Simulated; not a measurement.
**C4H13GaN2O: single points with varied inputs**

How do the results and run time of C4H13GaN2O respond when the settings are drawn wide?

Method: the settings change from run to run; program: unnamed code, Gaussian basis.

## (1) The relaxed structure

The geometry comes from an earlier relaxation with PBE0-D4 in a triple-zeta def2 set; it is a stationary point, not always the lowest conformer.

SMILES `C[N](C)[Ga]([OH])[N](C)C`, 21 atoms, charge 0, spin multiplicity 1.

Atoms are counted from 1 here; the program's logs count them from 0.

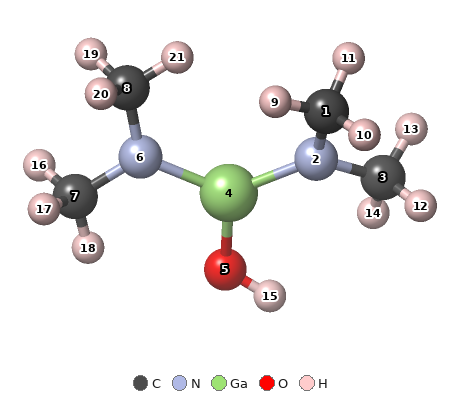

The structure; carbon dark grey, nitrogen light blue, gallium green, oxygen red, hydrogen pink; atoms are numbered from 1 in the order of the file.

## (2) revPBE/6-31G

This run has charge +1, multiplicity 2.

Contents of in.yaml:

```yaml
crystal:
  periodic: [false, false, false]
  atoms:
    - {symbol: C, position_ang: [-1.444212, -0.579704, 1.704528]}
    - {symbol: N, position_ang: [-1.395752, 0.401922, 0.654637]}
    - {symbol: C, position_ang: [-2.617892, 1.149404, 0.526087]}
    - {symbol: Ga, position_ang: [0.038817, 0.696325, -0.426624]}
    - {symbol: O, position_ang: [0.141379, 2.215311, -1.373483]}
    - {symbol: N, position_ang: [1.444044, -0.419385, -0.677486]}
    - {symbol: C, position_ang: [2.633820, 0.030306, -1.354970]}
    - {symbol: C, position_ang: [1.498466, -1.799592, -0.281745]}
    - {symbol: H, position_ang: [-0.479536, -1.074512, 1.828833]}
    - {symbol: H, position_ang: [-1.698749, -0.117736, 2.670414]}
    - {symbol: H, position_ang: [-2.199213, -1.357465, 1.510960]}
    - {symbol: H, position_ang: [-2.857532, 1.703467, 1.446539]}
    - {symbol: H, position_ang: [-3.475752, 0.494184, 0.311094]}
    - {symbol: H, position_ang: [-2.553074, 1.872846, -0.290280]}
    - {symbol: H, position_ang: [-0.468555, 2.896849, -1.088169]}
    - {symbol: H, position_ang: [2.832459, -0.568226, -2.256551]}
    - {symbol: H, position_ang: [3.522043, -0.049862, -0.710076]}
    - {symbol: H, position_ang: [2.532425, 1.072415, -1.662368]}
    - {symbol: H, position_ang: [1.703496, -2.453122, -1.143141]}
    - {symbol: H, position_ang: [2.291207, -1.986919, 0.459073]}
    - {symbol: H, position_ang: [0.552112, -2.126498, 0.152739]}
basis:
  gaussian: {orbitals: 6-31G}
total_charge: 1
magnetization: {spin_polarized: true, initial_magnetization: 1}
hamiltonian: {xc: {name: revPBE}}
output: {forces: true}
```

Started as:

```bash
> dft run in.yaml --threads 4 --pin off --events-out ev --progress --plain --max-ram 41984MiB --backend cpu
```

What it wrote:

```text
Functional definition: revPBE
  name "revPBE"
  cite "Zhang & Yang, Phys. Rev. Lett. 80, 890 (1998) doi:10.1103/PhysRevLett.80.890"
  cite "Perdew, Burke & Ernzerhof, Phys. Rev. Lett. 77, 3865 (1996) doi:10.1103/PhysRevLett.77.3865"
  parameter kappa = 1.245
  parameter beta = 0.06672455060314922
  exchange = pbe_x(kappa = kappa, mu = beta*pi^2/3)
  correlation = pbe_c(beta = beta)
1523 factors; integrals over basis functions are off by at most 2.3e-4 eV
mean field evaluation 1: about -61711.4618 eV, gradient 8.3e1 eV
mean field evaluation 2: about -61614.3036 eV, gradient 1.5e2 eV
mean field evaluation 4: about -61736.0374 eV, gradient 2.9e1 eV
mean field evaluation 8: about -61740.8763 eV, gradient 4.0e0 eV
mean field evaluation 16: about -61740.9484 eV, gradient 5.5e-3 eV
mean field evaluation 32: about -61740.4855 eV, gradient 3.2e-3 eV
mean field -61740.94842490 eV, -2268.9380050970 hartree, gradient 4.7e-5 eV, S^2 0.756970; 3 other end points of the search recorded, 0 dependent functions left out
the calculation of the forces begins
reference -61740.94848193 eV, -2268.9380071929 hartree; 45, 44 occupied and 73, 74 virtual orbitals, 1523 factors
Total energy: -61740.94848193 eV, -2268.9380071929 hartree
Atom 0 at    -1.444212    -0.579704     1.704528 Å, force     0.371115    -0.764420     0.746097 eV/Å
Atom 1 at    -1.395752     0.401922     0.654637 Å, force    -0.297365    -0.402527     0.212085 eV/Å
Atom 2 at    -2.617892     1.149404     0.526087 Å, force    -0.663715     0.856004    -0.417205 eV/Å
Atom 3 at     0.038817     0.696325    -0.426624 Å, force    -0.023235     0.937835    -0.535550 eV/Å
Atom 4 at     0.141379     2.215311    -1.373483 Å, force     0.705332    -0.924538    -0.201962 eV/Å
Atom 5 at     1.444044    -0.419385    -0.677486 Å, force     0.483302    -0.425054     0.139627 eV/Å
Atom 6 at     2.633820     0.030306    -1.354970 Å, force     0.514673     0.793885    -0.620478 eV/Å
Atom 7 at     1.498466    -1.799592    -0.281745 Å, force    -0.413851    -0.992467     0.375570 eV/Å
Atom 8 at    -0.479536    -1.074512     1.828833 Å, force     0.248502    -0.150543     0.100474 eV/Å
Atom 9 at    -1.698749    -0.117736     2.670414 Å, force    -0.112941     0.136696     0.194389 eV/Å
Atom 10 at    -2.199213    -1.357465     1.510960 Å, force    -0.248941    -0.105747    -0.098337 eV/Å
Atom 11 at    -2.857532     1.703467     1.446539 Å, force    -0.022106     0.058406     0.260798 eV/Å
Atom 12 at    -3.475752     0.494184     0.311094 Å, force    -0.152717    -0.244810     0.005017 eV/Å
Atom 13 at    -2.553074     1.872846    -0.290280 Å, force    -0.011065     0.203965    -0.232321 eV/Å
Atom 14 at    -0.468555     2.896849    -1.088169 Å, force    -0.724243     1.262269     0.099035 eV/Å
Atom 15 at     2.832459    -0.568226    -2.256551 Å, force     0.027065    -0.227545    -0.166234 eV/Å
Atom 16 at     3.522043    -0.049862    -0.710076 Å, force     0.167318    -0.118333     0.229325 eV/Å
Atom 17 at     2.532425     1.072415    -1.662368 Å, force     0.008717     0.306672    -0.096631 eV/Å
Atom 18 at     1.703496    -2.453122    -1.143141 Å, force     0.114743    -0.101489    -0.218290 eV/Å
Atom 19 at     2.291207    -1.986919     0.459073 Å, force     0.262693     0.048283     0.117296 eV/Å
Atom 20 at     0.552112    -2.126498     0.152739 Å, force    -0.233279    -0.146544     0.107293 eV/Å
Dipole moment:    -0.193373    -0.483652     0.503045 e Å
```

Wall time 9.5 s (4 threads of AMD EPYC 7R13, shared host); peak memory 0.97 GiB.

Largest force 1.459 eV/Å, ⟨S²⟩ 0.757.

## (3) HSE06/def2-TZVP

Set apart from the defaults: unrestricted orbitals, D3(BJ) with three-body dispersion.

Changes to in.yaml since step 2:

```diff
@@ -25,6 +25,4 @@
 basis:
-  gaussian: {orbitals: 6-31G}
-total_charge: 1
-magnetization: {spin_polarized: true, initial_magnetization: 1}
-hamiltonian: {xc: {name: revPBE}}
-output: {forces: true}
+  gaussian: {orbitals: def2-TZVP}
+magnetization: {spin_polarized: true, initial_magnetization: 0}
+hamiltonian: {xc: {name: HSE06}, dispersion: d3bjatm}
```

Started as:

```bash
> dft run in.yaml --threads 4 --pin off --events-out ev --progress --plain --max-ram 41984MiB --backend cuda --devices 0, --max-vram 37GiB
```

What it wrote:

```text
Functional definition: HSE06
  name "HSE06"
  cite "Heyd, Scuseria & Ernzerhof, J. Chem. Phys. 118, 8207 (2003) doi:10.1063/1.1564060"
  cite "Krukau, Vydrov, Izmaylov & Scuseria, J. Chem. Phys. 125, 224106 (2006) doi:10.1063/1.2404663"
  cite "Heyd & Scuseria, J. Chem. Phys. 120, 7274 (2004) doi:10.1063/1.1668634"
  cite "Ernzerhof & Perdew, J. Chem. Phys. 109, 3313 (1998) doi:10.1063/1.476928"
  cite "Perdew, Burke & Ernzerhof, Phys. Rev. Lett. 77, 3865 (1996) doi:10.1103/PhysRevLett.77.3865"
  parent pbe
  parameter a = 0.25
  parameter omega = 0.11/bohr
  # The whole range is PBE's own exchange, as in plane waves. The composition of these papers is wPBEh.
  exchange = pbe_x - a*pbe_x_sr(omega) + a*exact_x_sr(omega)
  correlation = pbe_c
2166 factors; their error is unknown
158 factors; integrals over basis functions are off by at most 2.4e-7 eV
mean field evaluation 1: about -61727.5591 eV, gradient 7.7e1 eV
mean field evaluation 2: about -61687.0611 eV, gradient 1.2e2 eV
mean field evaluation 4: about -61751.1757 eV, gradient 6.4e0 eV
mean field evaluation 8: about -61751.3297 eV, gradient 1.2e-1 eV
mean field evaluation 16: about -61751.5032 eV, gradient 5.0e-3 eV
mean field -61751.50323649 eV, -2269.3258872687 hartree, gradient 3.2e-5 eV, S^2 0.000000; 0 other end points of the search recorded, 0 dependent functions left out
reference -61751.50329736 eV, -2269.3258895056 hartree; 45, 45 occupied and 298, 298 virtual orbitals, 2166 factors
Total energy: -61751.83783970 eV, -2269.3381837098 hartree
```

It took 6 s on 1 × H100 (card shared with other runs) with 4 threads of AMD EPYC 7R13, shared host; peak host memory 0.97 GiB.

⟨S²⟩ 0.000.

## (4) SVWN5/cc-pVTZ-DK

Set apart from the defaults: atoms shaken by 0.03 Å.

Contents of in.yaml:

```yaml
crystal:
  periodic: [false, false, false]
  atoms:
    - {symbol: C, position_ang: [-1.443752, -0.583645, 1.728354]}
    - {symbol: N, position_ang: [-1.360141, 0.399889, 0.594775]}
    - {symbol: C, position_ang: [-2.608250, 1.109862, 0.507161]}
    - {symbol: Ga, position_ang: [0.077672, 0.663562, -0.393432]}
    - {symbol: O, position_ang: [0.109158, 2.147355, -1.353729]}
    - {symbol: N, position_ang: [1.416748, -0.438938, -0.696839]}
    - {symbol: C, position_ang: [2.697279, 0.065006, -1.399825]}
    - {symbol: C, position_ang: [1.468304, -1.757845, -0.318840]}
    - {symbol: H, position_ang: [-0.479083, -1.113118, 1.767159]}
    - {symbol: H, position_ang: [-1.684007, -0.130873, 2.640266]}
    - {symbol: H, position_ang: [-2.220555, -1.341923, 1.491859]}
    - {symbol: H, position_ang: [-2.844645, 1.748709, 1.436512]}
    - {symbol: H, position_ang: [-3.486511, 0.460203, 0.346769]}
    - {symbol: H, position_ang: [-2.566838, 1.822932, -0.295973]}
    - {symbol: H, position_ang: [-0.508729, 2.938257, -1.101759]}
    - {symbol: H, position_ang: [2.758353, -0.567478, -2.276413]}
    - {symbol: H, position_ang: [3.496222, -0.015967, -0.756345]}
    - {symbol: H, position_ang: [2.547920, 1.036217, -1.690499]}
    - {symbol: H, position_ang: [1.698888, -2.442642, -1.199797]}
    - {symbol: H, position_ang: [2.297040, -1.983813, 0.438042]}
    - {symbol: H, position_ang: [0.485469, -2.101974, 0.120400]}
basis:
  gaussian: {orbitals: cc-pVTZ-DK}
hamiltonian: {xc: {name: SVWN5}}
output: {forces: true}
```

Same command.

What it wrote:

```text
Functional definition: SVWN5
  name "SVWN5"
  cite "Dirac, Proc. Camb. Phil. Soc. 26, 376 (1930) doi:10.1017/S0305004100016108"
  cite "Slater, Phys. Rev. 81, 385 (1951) doi:10.1103/PhysRev.81.385"
  cite "Vosko, Wilk & Nusair, Can. J. Phys. 58, 1200 (1980) doi:10.1139/p80-159"
  exchange = slater_x
  correlation = vwn5_c
2333 factors; their error is unknown
mean field evaluation 1: about -62091.3177 eV, gradient 1.3e2 eV
mean field evaluation 2: about -61979.6264 eV, gradient 2.5e2 eV
mean field evaluation 4: about -62125.0417 eV, gradient 2.5e1 eV
mean field evaluation 8: about -62126.2285 eV, gradient 1.9e-1 eV
mean field evaluation 16: about -62126.1791 eV, gradient 1.8e-3 eV
mean field -62126.17910113 eV, -2283.0949713297 hartree, gradient 1.1e-5 eV, S^2 0.000000; 0 other end points of the search recorded, 0 dependent functions left out
the calculation of the forces begins
reference -62126.17915842 eV, -2283.0949734353 hartree; 45, 45 occupied and 390, 390 virtual orbitals, 2333 factors
Total energy: -62126.17915842 eV, -2283.0949734353 hartree
Relativity: scalar
Atom 0 at    -1.443752    -0.583645     1.728354 Å, force     0.855349    -0.334456    -3.669846 eV/Å
Atom 1 at    -1.360141     0.399889     0.594775 Å, force    -1.743557    -1.199784     2.425750 eV/Å
Atom 2 at    -2.608250     1.109862     0.507161 Å, force     0.448480     0.573611     1.104484 eV/Å
Atom 3 at     0.077672     0.663562    -0.393432 Å, force    -0.218707     0.665954    -0.298854 eV/Å
Atom 4 at     0.109158     2.147355    -1.353729 Å, force    -1.214173     2.267681     0.188411 eV/Å
Atom 5 at     1.416748    -0.438938    -0.696839 Å, force     2.113317     2.277031    -1.272635 eV/Å
Atom 6 at     2.697279     0.065006    -1.399825 Å, force    -4.310024    -2.968064     0.557029 eV/Å
Atom 7 at     1.468304    -1.757845    -0.318840 Å, force     0.366718    -2.317426     0.614713 eV/Å
Atom 8 at    -0.479083    -1.113118     1.767159 Å, force    -0.016199    -0.030244     0.346442 eV/Å
Atom 9 at    -1.684007    -0.130873     2.640266 Å, force    -0.333985     1.029985     1.782037 eV/Å
Atom 10 at    -2.220555    -1.341923     1.491859 Å, force     0.005321     0.076694     0.104253 eV/Å
Atom 11 at    -2.844645     1.748709     1.436512 Å, force     0.301776    -0.749681    -0.659011 eV/Å
Atom 12 at    -3.486511     0.460203     0.346769 Å, force     0.024055    -0.230559    -0.031086 eV/Å
Atom 13 at    -2.566838     1.822932    -0.295973 Å, force    -0.040405     0.545193    -0.845693 eV/Å
Atom 14 at    -0.508729     2.938257    -1.101759 Å, force     1.505951    -2.212055    -0.427860 eV/Å
Atom 15 at     2.758353    -0.567478    -2.276413 Å, force     0.580727    -0.345099    -0.546914 eV/Å
Atom 16 at     3.496222    -0.015967    -0.756345 Å, force     2.251163    -0.389439     1.593069 eV/Å
Atom 17 at     2.547920     1.036217    -1.690499 Å, force    -0.435765     2.793229    -0.800245 eV/Å
Atom 18 at     1.698888    -2.442642    -1.199797 Å, force    -0.218852     0.309532     0.497213 eV/Å
Atom 19 at     2.297040    -1.983813     0.438042 Å, force    -0.640484     0.091073    -0.398297 eV/Å
Atom 20 at     0.485469    -2.101974     0.120400 Å, force     0.719293     0.146823    -0.262960 eV/Å
Dipole moment:    -0.099876    -0.058163     0.249087 e Å
```

Run time: 5.5 s. Hardware: 1 × H100 (card shared with other runs) with 4 threads of AMD EPYC 7R13, shared host; peak host memory 0.97 GiB.

Largest force 5.263 eV/Å, dipole 1.32 D.

## (5) r2SCAN/pcseg-2

This run has charge -1, multiplicity 2, the search for lower states set to off.

Contents of in.yaml:

```yaml
crystal:
  periodic: [false, false, false]
  atoms:
    - {symbol: C, position_ang: [-1.444212, -0.579704, 1.704528]}
    - {symbol: N, position_ang: [-1.395752, 0.401922, 0.654637]}
    - {symbol: C, position_ang: [-2.617892, 1.149404, 0.526087]}
    - {symbol: Ga, position_ang: [0.038817, 0.696325, -0.426624]}
    - {symbol: O, position_ang: [0.141379, 2.215311, -1.373483]}
    - {symbol: N, position_ang: [1.444044, -0.419385, -0.677486]}
    - {symbol: C, position_ang: [2.633820, 0.030306, -1.354970]}
    - {symbol: C, position_ang: [1.498466, -1.799592, -0.281745]}
    - {symbol: H, position_ang: [-0.479536, -1.074512, 1.828833]}
    - {symbol: H, position_ang: [-1.698749, -0.117736, 2.670414]}
    - {symbol: H, position_ang: [-2.199213, -1.357465, 1.510960]}
    - {symbol: H, position_ang: [-2.857532, 1.703467, 1.446539]}
    - {symbol: H, position_ang: [-3.475752, 0.494184, 0.311094]}
    - {symbol: H, position_ang: [-2.553074, 1.872846, -0.290280]}
    - {symbol: H, position_ang: [-0.468555, 2.896849, -1.088169]}
    - {symbol: H, position_ang: [2.832459, -0.568226, -2.256551]}
    - {symbol: H, position_ang: [3.522043, -0.049862, -0.710076]}
    - {symbol: H, position_ang: [2.532425, 1.072415, -1.662368]}
    - {symbol: H, position_ang: [1.703496, -2.453122, -1.143141]}
    - {symbol: H, position_ang: [2.291207, -1.986919, 0.459073]}
    - {symbol: H, position_ang: [0.552112, -2.126498, 0.152739]}
basis:
  gaussian: {orbitals: pcseg-2}
total_charge: -1
magnetization: {spin_polarized: true, initial_magnetization: 1}
hamiltonian: {xc: {name: r2SCAN}}
scf: {lower_state_search: off}
output: {forces: true}
```

Launched as before.

What it wrote:

```text
Functional definition: r2SCAN
  name "r2SCAN"
  cite "Furness, Kaplan, Ning, Perdew & Sun, J. Phys. Chem. Lett. 11, 8208 (2020) doi:10.1021/acs.jpclett.0c02405"
  cite "Furness, Kaplan, Ning, Perdew & Sun, J. Phys. Chem. Lett. 11, 9248 (2020) doi:10.1021/acs.jpclett.0c03077"
  parent r2scan
  parameter k0 = 0.174
  parameter k1 = 0.065
  parameter a1 = 4.9479
  exchange = r2scan_x(k0 = k0, k1 = k1, a1 = a1)
  correlation = r2scan_c
these checks for a lower state are left out or cut short: stability, starts, cluster_reference, orbital_swaps, neighbouring_geometries, increment
2152 factors; their error is unknown
mean field evaluation 1: about -61740.8790 eV, gradient 7.4e1 eV
mean field evaluation 2: about -61667.6961 eV, gradient 1.4e2 eV
mean field evaluation 4: about -61763.5754 eV, gradient 1.3e1 eV
mean field evaluation 8: about -61764.2372 eV, gradient 2.9e-1 eV
mean field evaluation 16: about -61764.1291 eV, gradient 1.2e-2 eV
mean field evaluation 32: about -61764.1291 eV, gradient 4.7e-5 eV
mean field -61764.12910994 eV, -2269.7898795598 hartree, gradient 2.7e-6 eV, S^2 0.753281; 0 other end points of the search recorded, 0 dependent functions left out
the calculation of the forces begins
reference -61764.12914013 eV, -2269.7898806694 hartree; 46, 45 occupied and 389, 390 virtual orbitals, 2152 factors
Total energy: -61764.12914013 eV, -2269.7898806694 hartree
Atom 0 at    -1.444212    -0.579704     1.704528 Å, force    -0.182331     0.168261    -0.092620 eV/Å
Atom 1 at    -1.395752     0.401922     0.654637 Å, force    -0.686517    -0.453945     0.531166 eV/Å
Atom 2 at    -2.617892     1.149404     0.526087 Å, force    -0.011205    -0.229028     0.153105 eV/Å
Atom 3 at     0.038817     0.696325    -0.426624 Å, force    -0.183619     1.007097     0.060873 eV/Å
Atom 4 at     0.141379     2.215311    -1.373483 Å, force     0.849938    -0.231579    -0.858276 eV/Å
Atom 5 at     1.444044    -0.419385    -0.677486 Å, force     0.634569    -0.734743    -0.147488 eV/Å
Atom 6 at     2.633820     0.030306    -1.354970 Å, force    -0.078017    -0.123933     0.071210 eV/Å
Atom 7 at     1.498466    -1.799592    -0.281745 Å, force     0.152737     0.114461    -0.149837 eV/Å
Atom 8 at    -0.479536    -1.074512     1.828833 Å, force     0.202472    -0.019564    -0.020936 eV/Å
Atom 9 at    -1.698749    -0.117736     2.670414 Å, force    -0.039584     0.009868     0.115008 eV/Å
Atom 10 at    -2.199213    -1.357465     1.510960 Å, force    -0.098392    -0.112364     0.045563 eV/Å
Atom 11 at    -2.857532     1.703467     1.446539 Å, force    -0.017512     0.074373     0.082076 eV/Å
Atom 12 at    -3.475752     0.494184     0.311094 Å, force    -0.124428    -0.106827    -0.005915 eV/Å
Atom 13 at    -2.553074     1.872846    -0.290280 Å, force     0.125004     0.187883    -0.145732 eV/Å
Atom 14 at    -0.468555     2.896849    -1.088169 Å, force    -0.645212     0.606259     0.328381 eV/Å
Atom 15 at     2.832459    -0.568226    -2.256551 Å, force     0.066552    -0.074613    -0.101182 eV/Å
Atom 16 at     3.522043    -0.049862    -0.710076 Å, force     0.125985    -0.011866     0.042538 eV/Å
Atom 17 at     2.532425     1.072415    -1.662368 Å, force    -0.107136     0.093092     0.041484 eV/Å
Atom 18 at     1.703496    -2.453122    -1.143141 Å, force     0.047506    -0.125311    -0.070225 eV/Å
Atom 19 at     2.291207    -1.986919     0.459073 Å, force     0.080249    -0.080323     0.082028 eV/Å
Atom 20 at     0.552112    -2.126498     0.152739 Å, force    -0.111060     0.042805     0.038781 eV/Å
Dipole moment:     0.223535    -0.907645     0.240931 e Å
Checks for a lower state left out: stability, starts, cluster_reference, orbital_swaps, neighbouring_geometries, increment
```

Run time: 8.1 s. Hardware: 1 × H100 (card shared with other runs) with 4 threads of AMD EPYC 7R13, shared host; peak host memory 1 GiB.

Largest force 1.230 eV/Å, ⟨S²⟩ 0.753.

## (6) PBE0-DH/cc-pVTZ-DK

This run has a grid of angular degree 47, a point charge of 2.00 e beside it.

Changes to in.yaml since step 5:

```diff
@@ -25,7 +25,3 @@
 basis:
-  gaussian: {orbitals: pcseg-2}
-total_charge: -1
-magnetization: {spin_polarized: true, initial_magnetization: 1}
-hamiltonian: {xc: {name: r2SCAN}}
-scf: {lower_state_search: off}
-output: {forces: true}
+  gaussian: {orbitals: cc-pVTZ-DK, final_grid: {core_spheres: 20, valence_spheres: 16, degree: 47}, point_charges: [{charge: 2.00, position_ang: [7.549, 0.499, 0.500]}]}
+hamiltonian: {xc: {name: PBE0-DH}}
```

The command is unchanged.

What it wrote:

```text
Functional definition: PBE0-DH
  name "PBE0-DH"
  cite "Brémond & Adamo, J. Chem. Phys. 135, 024106 (2011) doi:10.1063/1.3604569"
  cite "Perdew, Burke & Ernzerhof, Phys. Rev. Lett. 77, 3865 (1996) doi:10.1103/PhysRevLett.77.3865"
  parameter a = 1/2
  parameter c = 1/8
  exchange = (1 - a)*pbe_x + a*exact_x
  correlation = (1 - c)*pbe_c + c*(mp2_os + mp2_ss)
2510 factors; integrals over basis functions are off by at most 9.9e-4 eV
mean field evaluation 1: about -62251.6825 eV, gradient 8.0e1 eV
mean field evaluation 2: about -62251.8603 eV, gradient 8.0e1 eV
mean field evaluation 4: about -62264.3237 eV, gradient 8.7e0 eV
mean field evaluation 8: about -62264.4625 eV, gradient 5.6e-1 eV
mean field evaluation 16: about -62264.4632 eV, gradient 1.5e-4 eV
mean field -62264.46316657 eV, -2288.1768170025 hartree, gradient 6.9e-6 eV, S^2 0.000000; 0 other end points of the search recorded, 0 dependent functions left out
16 core orbitals not correlated: weight in the atoms' cores, before any rotation towards them, 1.000 or more for the frozen orbitals, at most 0.000 for the correlated occupied ones
reference -62264.46319512 eV, -2288.1768180518 hartree; 29, 29 occupied and 390, 390 virtual orbitals, 2510 factors
second order -51.63343704 eV of doubles, -0.00000000 eV of singles
Total energy: -62270.91737475 eV, -2288.4140047784 hartree
Relativity: scalar
```

Run time: 7.5 s. Hardware: 1 × H100 (card shared with other runs) with 4 threads of AMD EPYC 7R13, shared host; peak host memory 2 GiB.

(Continued in part 2 of 2.)
